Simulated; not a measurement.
CH$_{5}$NZn: single-point calculation

The run: single-point calculation of CH$_{5}$NZn. Method and program: RKS rPW86-PBE/6-31G*.

Some settings of this run were made unusual or wrong on purpose. The geometry comes from this level: PBE0-D4/def2-TZVP. Figures and captions count atoms from 1; the log counts them from 0 in places.

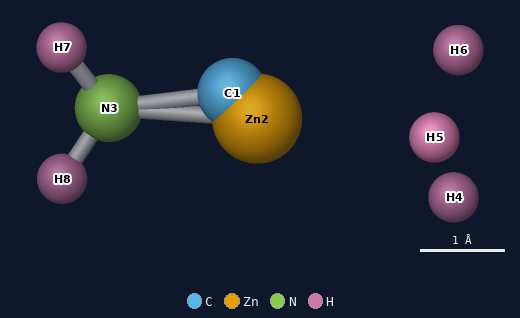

**Figure 1.** The structure as given in the input (ball-and-stick view, seen at a tilt; atoms are numbered from 1 in the order of the input). Sticks mark near contacts. Bond lengths as drawn: C–N 1.55 Å, C–Zn 0.42 Å, H–N 1.01 Å and N–Zn 1.82 Å.

Input file
```yaml
crystal:
  periodic: [false, false, false]
  atoms:
    - {symbol: C, position_ang: [0.462442, -0.209962, 0.441044]}
    - {symbol: Zn, position_ang: [0.162442, -0.209962, 0.141044]}
    - {symbol: N, position_ang: [1.160052, -1.487693, 0.972416]}
    - {symbol: H, position_ang: [-1.868375, 0.657904, -1.090124]}
    - {symbol: H, position_ang: [-0.466115, 1.680917, -1.426609]}
    - {symbol: H, position_ang: [-1.328091, 1.834819, 0.110704]}
    - {symbol: H, position_ang: [2.024343, -1.222803, 1.421878]}
    - {symbol: H, position_ang: [1.301563, -2.376590, 0.515248]}
basis:
  gaussian: {orbitals: "6-31G*", nuclear_model: gaussian}
hamiltonian: {xc: {name: rPW86-PBE}}
output: {forces: true}
```

Hardware: 4 threads of Arm Neoverse V2, 23 GiB of memory available, shared host.

Launch command:
```bash
dft run in.yaml --threads 4 --pin off --events-out ev --progress --plain --max-ram 10444MiB
```

Log
```
Functional definition: rPW86-PBE
  name "rPW86-PBE"
  cite "Murray, Lee & Langreth, J. Chem. Theory Comput. 5, 2754 (2009) doi:10.1021/ct900365q"
  cite "Perdew, Burke & Ernzerhof, Phys. Rev. Lett. 77, 3865 (1996) doi:10.1103/PhysRevLett.77.3865"
  parent pbe
  exchange = rpw86_x
  correlation = pbe_c
957 factors; their error is unknown
mean field evaluation 1: about -50314.4495 eV, gradient 1.2e2 eV
mean field evaluation 2: about -50197.4316 eV, gradient 2.4e2 eV
mean field evaluation 4: about -50321.8145 eV, gradient 4.0e1 eV
mean field evaluation 8: about -50323.0579 eV, gradient 4.6e1 eV
mean field evaluation 16: about -50330.9314 eV, gradient 4.8e-1 eV
mean field evaluation 32: about -50327.3819 eV, gradient 1.0e1 eV
a density is far from that of the atoms, so the factors are made again for it
897 factors; integrals over basis functions are off by at most 2.0e-4 eV
mean field -50330.93144893 eV, -1849.6276152176 hartree, gradient 2.8e-5 eV, S^2 0.000000; 0 other end points of the search recorded, 0 dependent functions left out
the calculation of the forces begins
reference -50330.93155886 eV, -1849.6276192576 hartree; 24, 24 occupied and 52, 52 virtual orbitals, 897 factors
Total energy: -50330.93155886 eV, -1849.6276192576 hartree
Atom 0 at     0.462442    -0.209962     0.441044 Å, force  3280.755020    -0.450601  3280.969100 eV/Å
Atom 1 at     0.162442    -0.209962     0.141044 Å, force -3283.644217     2.754931 -3283.356473 eV/Å
Atom 2 at     1.160052    -1.487693     0.972416 Å, force     1.902178    -1.715997     1.487118 eV/Å
Atom 3 at    -1.868375     0.657904    -1.090124 Å, force     1.107336     1.082301     0.928104 eV/Å
Atom 4 at    -0.466115     1.680917    -1.426609 Å, force    -0.664678    -0.469930     0.913646 eV/Å
Atom 5 at    -1.328091     1.834819     0.110704 Å, force    -0.026647    -0.716331    -1.366873 eV/Å
Atom 6 at     2.024343    -1.222803     1.421878 Å, force     0.700961     0.033937     0.691023 eV/Å
Atom 7 at     1.301563    -2.376590     0.515248 Å, force    -0.129954    -0.518311    -0.265645 eV/Å
Dipole moment:     0.366593    -0.335298     0.075758 e Å
```

What the run reported

```csv
quantity,value
outcome,converged
total energy,−50330.9316 eV
SCF solution under orbital rotations,stable
largest force (length of the vector),4643.572 eV/Å
dipole moment,2.41 D
wall time,3.8 s (CPU time 14 s)
peak memory,0.37 GiB
```

Diagnosis

The input was spoiled on purpose: two atoms are placed far too close. The run converged all the same; its numbers are those of the faulty input and shouldn't be used.
